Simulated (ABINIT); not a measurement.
CdS (Greenockite), treated twice.

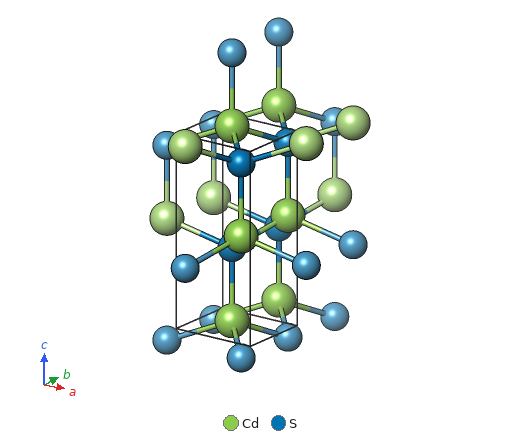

The structure (cadmium green, sulfur blue). 1×2×1 cells are drawn. Some periodic images of atoms are drawn too.

The database entry behind the starting cell differs from later determinations by our own check (about 0.35 % long), so it need not match the best structure at ambient conditions.

Symmetry: P6_3mc, No. 186, hexagonal system. The conventional cell has a = 4.150 Å, b = 4.150 Å, c = 6.737 Å, α = 90.00°, β = 90.00°, γ = 120.00°. Nearest to Cd lie 4 S at 2.53 to 2.54 Å. Nearest to S lie 4 Cd at 2.53 to 2.54 Å. Farther neighbours and most contacts between anions are not listed.

```xyz
4
Lattice="4.1500 0.0000 0.0000 -2.0750 3.5940 0.0000 0.0000 0.0000 6.7370" Properties=species:S:1:pos:R:3 pbc="T T T"
Cd    0.0000    2.3960    0.0000
Cd    2.0750    1.1980    3.3685
S     0.0000    2.3960    2.5264
S     2.0750    1.1980    5.8949
```

The cell and positions come from the Crystallography Open Database and are kept as given unless a step says otherwise.

The first (ABINIT, G0W0 on PBE, norm-conserving files, 3×3×2 mesh, 67 bands, screening to 87.1 eV, Godby-Needs plasmon pole) moved the gap on the mesh from 1.20 eV to 2.12 eV.

What gap does the second give (ABINIT, self-consistent COHSEX on PBE, norm-conserving files, 3×3×2 mesh, 67 bands, screening to 87.1 eV, static, carried to self-consistency)?

3.10 eV, that is +0.99 eV from the first. The static self-energy lacks the factor Z, and iterating it weakens the screening, so it overshoots.

The 3×3×2 mesh is coarse for this cell, which bears on the long-range parts of exchange and screening.

In the updated screening the q = 0 part is built from Kohn-Sham bands under a rigid shift, the other q from the quasiparticle levels.

Measured cost of this study's runs, whether or not they are used above (ABINIT, PBE, CdS, 4 atoms, cutoff 47 Ha), all on 4 MPI ranks of Arm Neoverse V1, shared host:

| run | k-mesh | bands | screening cutoff | frequencies | runs | wall time |
| --- | --- | --- | --- | --- | --- | --- |
| SCF | 6×6×4 | – | – | – | 1 | 1.9 min |
| states at fixed density | 3×3×2 | 73 | – | – | 1 | 50 s |
| screening | 3×3×2 | 67 | 3.2 Ha | plasmon pole | 1 | 23 s |
| G0W0 self-energy | 3×3×2 | 67 | 3.2 Ha | plasmon pole | 1 | 4.8 s |
| self-consistent COHSEX self-energy, one cycle | 3×3×2 | 67 | 3.2 Ha | – | 8 | 70 to 71 s each |
| screening, one cycle | 3×3×2 | 67 | 3.2 Ha | – | 14 | 11 to 15 s each |

Each time is that of one step. Some steps read the files of earlier runs, which need not all be listed here.

[Paths, hosts, dates, memory and timing lines, banners, echoed tables and standing remarks are left out of the program output.]

[Logs are printed without paths, hosts, clocks, repeated set-up lines and the standing remarks that a program may print on its own settings, such as how far it seeks lower states.]

[Runs of the session that timed out or met a known fault of the program may be left out.]

[Hosts, paths, dates, database ids (printed as entryN), source tags and the programs' standing remarks are cut or masked in the printed files.]

[G0W0 gaps are taken among the corrected bands and points alone; a level outside them can change the order at an edge.]

[Where the unnamed code stands beside ABINIT at settings called matched, ABINIT's density can come from a denser mesh and the files from another edition; pairs whose starting gaps differed by over 0.03 eV were left out, so agreement reads better than it is.]
